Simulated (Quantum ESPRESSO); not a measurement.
# Monolayer T-CdI2: surface electronic structure, part 2 of 3

Aim: the bands that angle-resolved photoemission would see on monolayer T-CdI2, and the vacuum level. Spin–orbit coupling is left out of the bands unless a step names it.

Quantum ESPRESSO 7.5; DFT, PBEsol, plane waves, ultrasoft GBRV pseudopotentials, scalar-relativistic.

So far, gap on the k-mesh (eV): step 2 (relaxation) 2.48.

## Step 3: Self-consistent run

The self-consistent run comes first.

Contents of scf.in:

```
&control
  calculation = 'scf'
  prefix = 'pes'
  outdir = './tmp'
  pseudo_dir = './pp'
  tprnfor = .true.
/
&system
  ibrav = 0
  nat = 3
  ntyp = 2
  ecutwfc = 40.0
  ecutrho = 200.0
  occupations = 'smearing'
  nbnd = 21
  smearing = 'fd'
  degauss = 0.00147
/
&electrons
  conv_thr = 1.8e-08
  mixing_beta = 0.3
  electron_maxstep = 120
  mixing_mode = 'local-TF'
/
ATOMIC_SPECIES
I 126.9045 i_pbesol_v1.uspp.F.UPF
Cd 112.4140 cd_pbesol_v1.uspp.F.UPF
CELL_PARAMETERS angstrom
 4.244000150 0.000000000 0.000000000
 -2.122000080 3.675410230 0.000000000
 0.000000000 0.000000000 18.418527770
ATOMIC_POSITIONS crystal
I 0.333333330 0.666666670 0.591561560
Cd 0.000000000 0.000000000 0.500000000
I 0.666666670 0.333333330 0.408438440
K_POINTS automatic
6 6 1 0 0 0
```

The run is started by

```console
$ OMP_NUM_THREADS=1 mpirun -n 4 pw.x -nk 4 -in scf.in > scf.out
```

Output:

```text
[banner, memory and clock lines left out]
Program PWSCF v.7.5 starts

          URL

     Message from routine setup:
     using ibrav=0 with symmetry is DISCOURAGED, use correct ibrav instead

     G-vector sticks info

     bravais-lattice index     =            0
     lattice parameter (alat)  =       8.0200  a.u.
     unit-cell volume          =    1938.7987 (a.u.)^3
     number of atoms/cell      =            3
     number of atomic types    =            2
     number of electrons       =        26.00
     number of Kohn-Sham states=           21
     kinetic-energy cutoff     =      40.0000  Ry
     charge density cutoff     =     200.0000  Ry
     scf convergence threshold =      1.8E-08
     mixing beta               =       0.3000
     number of iterations used =            8  local-TF  mixing
     Exchange-correlation= SLA  PW   PSX  PSC
                           (   1   4  10   8   0   0   0)

     celldm(1)=   8.019998  celldm(2)=   0.000000  celldm(3)=   0.000000
     celldm(4)=   0.000000  celldm(5)=   0.000000  celldm(6)=   0.000000

     crystal axes: (cart. coord. in units of alat)
               a(1) = (   1.000000   0.000000   0.000000 )
               a(2) = (  -0.500000   0.866025   0.000000 )
               a(3) = (   0.000000   0.000000   4.339898 )

     reciprocal axes: (cart. coord. in units 2 pi/alat)
               b(1) = (  1.000000  0.577351 -0.000000 )
               b(2) = (  0.000000  1.154701  0.000000 )
               b(3) = (  0.000000 -0.000000  0.230420 )

     PseudoPot. # 1 for I  read from file:
     ./pp/i_pbesol_v1.uspp.F.UPF
     Pseudo is Ultrasoft + core correction, Zval =  7.0
     Generated by new atomic code, or converted to UPF format
     Using radial grid of  893 points,  6 beta functions with:
                l(1) =   0
                l(2) =   0
                l(3) =   1
                l(4) =   1
                l(5) =   2
                l(6) =   2
     Q(r) pseudized with  8 coefficients,  rinner =    1.500   1.500   1.500
                                                       1.500   1.500

     PseudoPot. # 2 for Cd read from file:
     ./pp/cd_pbesol_v1.uspp.F.UPF
     Pseudo is Ultrasoft + core correction, Zval = 12.0
     Generated by new atomic code, or converted to UPF format
     Using radial grid of  889 points,  6 beta functions with:
                l(1) =   0
                l(2) =   0
                l(3) =   1
                l(4) =   1
                l(5) =   2
                l(6) =   2
     Q(r) pseudized with  6 coefficients,  rinner =    1.000   1.000   1.000
                                                       1.000   1.000

     atomic species   valence    mass     pseudopotential
     I                 7.00   126.90450     I ( 1.00)
     Cd               12.00   112.41400     Cd( 1.00)

     12 Sym. Ops., with inversion, found

   Cartesian axes

     site n.     atom                  positions (alat units)
         1        I      tau(   1) = (  -0.0000000   0.5773500   2.5673168  )
         2        Cd     tau(   2) = (   0.0000000   0.0000000   2.1699490  )
         3        I      tau(   3) = (   0.5000000   0.2886750   1.7725812  )

     number of k points=     7  Fermi-Dirac smearing, width (Ry)=  0.0015
                       cart. coord. in units 2pi/alat
        k(    1) = (   0.0000000   0.0000000   0.0000000), wk =   0.0555556
        k(    2) = (   0.0000000   0.1924502   0.0000000), wk =   0.3333333
        k(    3) = (   0.0000000   0.3849004   0.0000000), wk =   0.3333333
        k(    4) = (   0.0000000  -0.5773505   0.0000000), wk =   0.1666667
        k(    5) = (   0.1666667   0.2886753   0.0000000), wk =   0.3333333
        k(    6) = (   0.1666667   0.4811254   0.0000000), wk =   0.6666667
        k(    7) = (   0.3333333   0.5773505   0.0000000), wk =   0.1111111

     Dense  grid:    92509 G-vectors     FFT dimensions: (  40,  40, 160)

     Smooth grid:    66063 G-vectors     FFT dimensions: (  36,  36, 144)

     Check: negative core charge=   -0.000002

     Initial potential from superposition of free atoms

     starting charge      25.4998, renormalised to      26.0000

     negative rho (up, down):  2.114E-02 0.000E+00
     Starting wfcs are   17 randomized atomic wfcs +    4 random wfcs

     per-process dynamical memory:    67.7 Mb

     Self-consistent Calculation

     iteration #  1     ecut=    40.00 Ry     beta= 0.30
     Davidson diagonalization with overlap
     ethr =  1.00E-02,  avg # of iterations =  8.7

     Threshold (ethr) on eigenvalues was too large:
     Diagonalizing with lowered threshold

     Davidson diagonalization with overlap
     ethr =  9.86E-05,  avg # of iterations =  5.7

     negative rho (up, down):  2.059E-02 0.000E+00

     total energy              =    -244.86670685 Ry
     estimated scf accuracy    <       0.02844336 Ry

     iteration #  2     ecut=    40.00 Ry     beta= 0.30
     Davidson diagonalization with overlap
     ethr =  1.09E-04,  avg # of iterations =  1.0

     negative rho (up, down):  1.991E-02 0.000E+00

     total energy              =    -244.85893784 Ry
     estimated scf accuracy    <       0.01801485 Ry

     iteration #  3     ecut=    40.00 Ry     beta= 0.30
     Davidson diagonalization with overlap
     ethr =  6.93E-05,  avg # of iterations =  2.0

     negative rho (up, down):  2.044E-02 0.000E+00

     total energy              =    -244.86185551 Ry
     estimated scf accuracy    <       0.00058695 Ry

     iteration #  4     ecut=    40.00 Ry     beta= 0.30
     Davidson diagonalization with overlap
     ethr =  2.26E-06,  avg # of iterations =  7.7

     negative rho (up, down):  2.100E-02 0.000E+00

     total energy              =    -244.86184735 Ry
     estimated scf accuracy    <       0.00024092 Ry

     iteration #  5     ecut=    40.00 Ry     beta= 0.30
     Davidson diagonalization with overlap
     ethr =  9.27E-07,  avg # of iterations =  2.4

     negative rho (up, down):  2.090E-02 0.000E+00

     total energy              =    -244.86186211 Ry
     estimated scf accuracy    <       0.00007360 Ry

     iteration #  6     ecut=    40.00 Ry     beta= 0.30
     Davidson diagonalization with overlap
     ethr =  2.83E-07,  avg # of iterations =  1.3

     negative rho (up, down):  2.056E-02 0.000E+00

     total energy              =    -244.86186136 Ry
     estimated scf accuracy    <       0.00005400 Ry

     iteration #  7     ecut=    40.00 Ry     beta= 0.30
     Davidson diagonalization with overlap
     ethr =  2.08E-07,  avg # of iterations =  3.6

     negative rho (up, down):  2.061E-02 0.000E+00

     total energy              =    -244.86186799 Ry
     estimated scf accuracy    <       0.00002098 Ry

     iteration #  8     ecut=    40.00 Ry     beta= 0.30
     Davidson diagonalization with overlap
     ethr =  8.07E-08,  avg # of iterations =  1.3

     negative rho (up, down):  2.095E-02 0.000E+00

     total energy              =    -244.86186543 Ry
     estimated scf accuracy    <       0.00001224 Ry

     iteration #  9     ecut=    40.00 Ry     beta= 0.30
     Davidson diagonalization with overlap
     ethr =  4.71E-08,  avg # of iterations =  2.0

     negative rho (up, down):  2.088E-02 0.000E+00

     total energy              =    -244.86186808 Ry
     estimated scf accuracy    <       0.00000046 Ry

     iteration # 10     ecut=    40.00 Ry     beta= 0.30
     Davidson diagonalization with overlap
     ethr =  1.78E-09,  avg # of iterations =  4.9

     negative rho (up, down):  2.091E-02 0.000E+00

     total energy              =    -244.86186847 Ry
     estimated scf accuracy    <       0.00000021 Ry

     iteration # 11     ecut=    40.00 Ry     beta= 0.30
     Davidson diagonalization with overlap
     ethr =  7.97E-10,  avg # of iterations =  2.0

     negative rho (up, down):  2.094E-02 0.000E+00

     total energy              =    -244.86186847 Ry
     estimated scf accuracy    <       0.00000004 Ry

     iteration # 12     ecut=    40.00 Ry     beta= 0.30
     Davidson diagonalization with overlap
     ethr =  1.54E-10,  avg # of iterations =  1.9

     negative rho (up, down):  2.095E-02 0.000E+00

     End of self-consistent calculation

          k = 0.0000 0.0000 0.0000 (  8171 PWs)   bands (ev):

   -14.5625 -14.0092 -10.0001 -10.0001  -9.8688  -9.7836  -9.7836  -5.8447
    -3.3404  -2.8417  -2.8417  -2.5202  -2.5202   0.3771   1.8603   3.1627
     3.4001   3.6894   3.6894   4.2767   5.4094

          k = 0.0000 0.1925 0.0000 (  8254 PWs)   bands (ev):

   -14.4325 -13.9785  -9.9803  -9.9400  -9.8408  -9.7905  -9.7788  -5.8486
    -3.8272  -3.2537  -3.1928  -3.1874  -2.5282   0.8882   2.5235   3.2060
     3.5584   3.7543   4.1150   4.7628   5.1326

          k = 0.0000 0.3849 0.0000 (  8286 PWs)   bands (ev):

   -14.1401 -13.9219  -9.9599  -9.8765  -9.7861  -9.7460  -9.7189  -6.1259
    -5.0059  -3.9989  -3.7154  -3.0023  -2.6412   0.3753   2.6317   3.6731
     4.2560   4.4810   4.4821   4.9022   5.3433

          k = 0.0000-0.5774 0.0000 (  8294 PWs)   bands (ev):

   -13.9546 -13.9155  -9.9591  -9.8876  -9.7722  -9.7182  -9.6096  -6.4278
    -5.4876  -4.0522  -3.9394  -2.9451  -2.7048  -0.0386   2.5292   3.7772
     3.8257   4.4507   5.6793   5.6985   5.9721

          k = 0.1667 0.2887 0.0000 (  8270 PWs)   bands (ev):

   -14.2198 -13.9341  -9.9535  -9.8612  -9.8102  -9.7710  -9.7575  -5.9821
    -4.5008  -4.2683  -3.4171  -3.0859  -2.8521   0.9004   3.2907   3.3092
     3.8925   4.2343   4.6290   4.8924   5.1197

          k = 0.1667 0.4811 0.0000 (  8297 PWs)   bands (ev):

   -13.9751 -13.8982  -9.9171  -9.8537  -9.7745  -9.7372  -9.6704  -6.3043
    -5.2116  -4.4516  -4.0426  -3.1587  -2.8659   0.5138   3.2849   3.7420
     4.2998   4.4214   5.1410   5.7339   5.9941

          k = 0.3333 0.5774 0.0000 (  8268 PWs)   bands (ev):

   -13.8882 -13.8882  -9.8258  -9.8258  -9.7552  -9.7399  -9.7399  -6.3173
    -4.9197  -4.9197  -4.5938  -3.0871  -3.0871   0.6748   3.6730   3.6730
     5.1510   5.3374   5.7221   5.8536   5.8536

     the Fermi energy is    -1.6647 ev

!    total energy              =    -244.86186845 Ry
     estimated scf accuracy    <       0.00000001 Ry
     smearing contrib. (-TS)   =       0.00000000 Ry
     internal energy E=F+TS    =    -244.86186845 Ry

     The total energy is F=E-TS. E is the sum of the following terms:
     one-electron contribution =    -523.88732696 Ry
     hartree contribution      =     272.31679182 Ry
     xc contribution           =    -134.81732909 Ry
     ewald contribution        =     141.52599578 Ry

     convergence has been achieved in  12 iterations

     negative rho (up, down):  2.095E-02 0.000E+00

     Forces acting on atoms (cartesian axes, Ry/au):

     atom    1 type  1   force =     0.00000000   -0.00000000    0.00199714
     atom    2 type  2   force =     0.00000000    0.00000000    0.00000000
     atom    3 type  1   force =     0.00000000   -0.00000000   -0.00199714

     Total force =     0.002824     Total SCF correction =     0.000097

     XML data file, charge density, pseudopotentials, collected wavefunctions

                                        0.00s GPU  (     111 calls)
```

The job ended after 24 s (4 MPI ranks of Intel Xeon at 2.70GHz, shared host).

This step gave:

* free energy: -3331.5154 eV

## Step 4: Planar potential and vacuum level

pp.x writes the bare plus Hartree potential and average.x takes its planar mean, whose flat part in the vacuum is the vacuum level.

Contents of pp.in:

```
&inputpp
  prefix = 'pes'
  outdir = './tmp'
  filplot = 'v.dat'
  plot_num = 11
/
```

Contents of average.in:

```
1
v.dat
1.0
400
3
3.779
```

The run is started by

```console
$ OMP_NUM_THREADS=1 pp.x -in pp.in > pp.out
$ OMP_NUM_THREADS=1 average.x < average.in > average.out
```

Output:

```text
[banner, memory and clock lines left out]
Program POST-PROC v.7.5 starts

          URL

     ./tmp/pes.save/

     IMPORTANT: XC functional enforced from input :
     Exchange-correlation= PBESOL
                           (   1   4  10   8   0   0   0)
     Any further DFT definition will be discarded
     Please, verify this is what you really want

     G-vector sticks info

     Check: negative core charge=   -0.000002

     negative rho (up, down):  2.095E-02 0.000E+00

     Calling punch_plot, plot_num =  11
     Writing data to file  v.dat
     Message from routine chdens:
     namelist plot not found or invalid, exiting
```

The job ended after 4 s (1 MPI rank).

This step gave:

* ionisation potential, upper face: 6.339 eV
* upper vacuum level less the lowest empty level (Kohn–Sham affinity): 3.857 eV
* ionisation potential, lower face: 6.339 eV

From the valence-band maximum. The planar mean, electrostatic potential by z:

```
z (Å)  planar mean, electrostatic potential (eV)
    0                                       6.34
    1                                       6.34
    2                                       6.34
    3                                       6.34
    4                                       6.34
    5                                       6.31
    6                                       5.77
    7                                      -3.80
    8                                      -5.91
    9                                      -3.55
   10                                      -1.57
   11                                      -9.71
   12                                       4.39
   13                                       6.24
   14                                       6.33
   15                                       6.34
   16                                       6.34
   17                                       6.34
   18                                       6.34
```

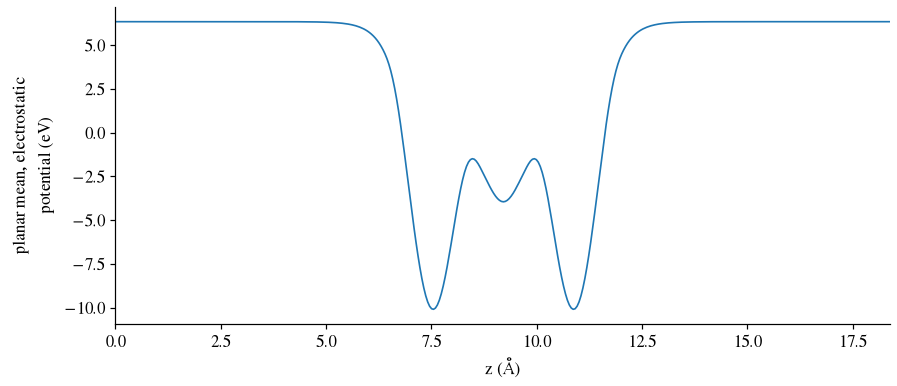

Planar mean, electrostatic potential, plotted against z.

(Continued in part 3 of 3.)

[Logs are printed without paths, hosts, clocks, repeated set-up lines and the standing remarks that a program may print on its own settings, such as how far it seeks lower states.]

[Hosts, paths, dates, database ids (printed as entryN), source tags and the programs' standing remarks are cut or masked in the printed files.]

[Maps of the electrostatic potential energy from the unnamed code leave out the sawtooth potential of an applied field or a dipole correction, so their vacuum need not be flat; work functions include it.]
